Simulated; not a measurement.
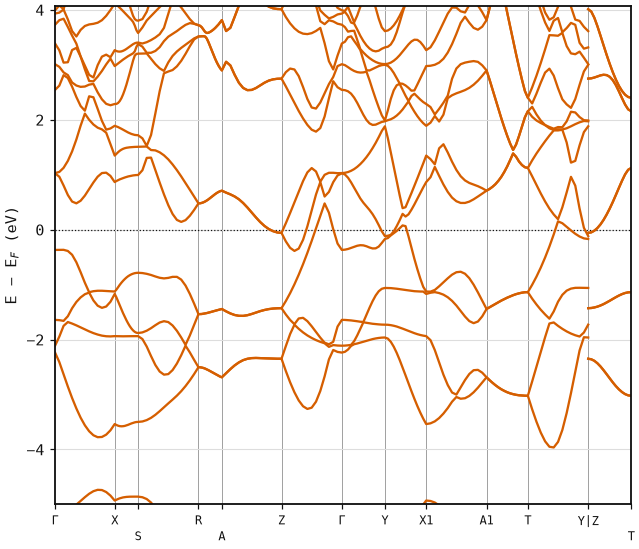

Band structure. Energies are counted from the Fermi level.

Input of the run:

```yaml
crystal:
  lattice:
    - [2.415, -5.665, 0.0]
    - [2.415, 5.665, 0.0]
    - [0.0, 0.0, 4.04]
  atoms:
    - { symbol: Sr, position: [0.36, 0.64, 0.25] }
    - { symbol: Sr, position: [0.64, 0.36, 0.75] }
    - { symbol: Si, position: [0.066, 0.934, 0.25] }
    - { symbol: Si, position: [0.934, 0.066, 0.75] }
hamiltonian:
  xc: pbesol
  pseudopotentials: { kind: paw }
kpoints:
  mp_grid: { grid: [6, 6, 7] }
  band_path:
    path:
      - [[0.0, 0.0, 0.0], [0.2954333176, 0.2954333176, 0.0], [0.0, 0.5, 0.0], [0.0, 0.5, 0.5], [0.2954333176, 0.2954333176, 0.5], [0.0, 0.0, 0.5], [0.0, 0.0, 0.0], [-0.5, 0.5, 0.0], [-0.2954333176, 0.7045666824, 0.0], [-0.2954333176, 0.7045666824, 0.5], [-0.5, 0.5, 0.5], [-0.5, 0.5, 0.0]]
      - [[0.0, 0.0, 0.5], [-0.5, 0.5, 0.5]]
    npoints: 14
scf:
  occupations: { method: fermi_dirac, width: 0.05 }
  n_extra_bands: 10
output:
  forces: true
  stress: true
  eigenvalues: true
  fatbands: true
```

System: SrSi, space group Cmcm (No. 63), 4 atoms in the primitive cell.

Method: PBEsol, built-in PAW, no spin polarisation, no spin-orbit coupling, 6×6×7 k mesh, 420 eV cutoff, Fermi-Dirac smearing of 0.05 eV.

> Metal, semiconductor or insulator?

A metal: bands cross the Fermi level along this path.

> By band count a gap could open at this filling. What closes it?

The last band that the electron count would fill rises to 0.48 eV above the Fermi level between Z and Γ, leaving holes there, and the next band dips to 0.39 eV below it between Z and Γ, holding electrons: an overlap of 0.86 eV.

> Which levels at T lie nearest to the Fermi level?

At T the nearest levels lie 1.14 eV below and 1.12 eV above the Fermi level.

The PAW data sets were made with another functional. In reduced coordinates of the cell that was run, X is (0.295, 0.295, 0), S is (0, 0.5, 0), R is (0, 0.5, 0.5), A is (0.295, 0.295, 0.5), Z is (0, 0, 0.5), Y is (−0.5, 0.5, 0), X1 is (−0.295, 0.705, 0), A1 is (−0.295, 0.705, 0.5) and T is (−0.5, 0.5, 0.5).

The PBEsol band structure behind this (4 atoms in its input) took 11 s (wall time) on 2 threads of AMD EPYC 7R13 (Zen 3), with a peak memory of 0.52 GiB. Launch command: `dft run input.yaml --threads 2 --pin off --max-ram 5632MiB --backend cpu --events-out ev --progress --plain --runs-dir out`. The host was shared, so the time is rough. The program was a development build.
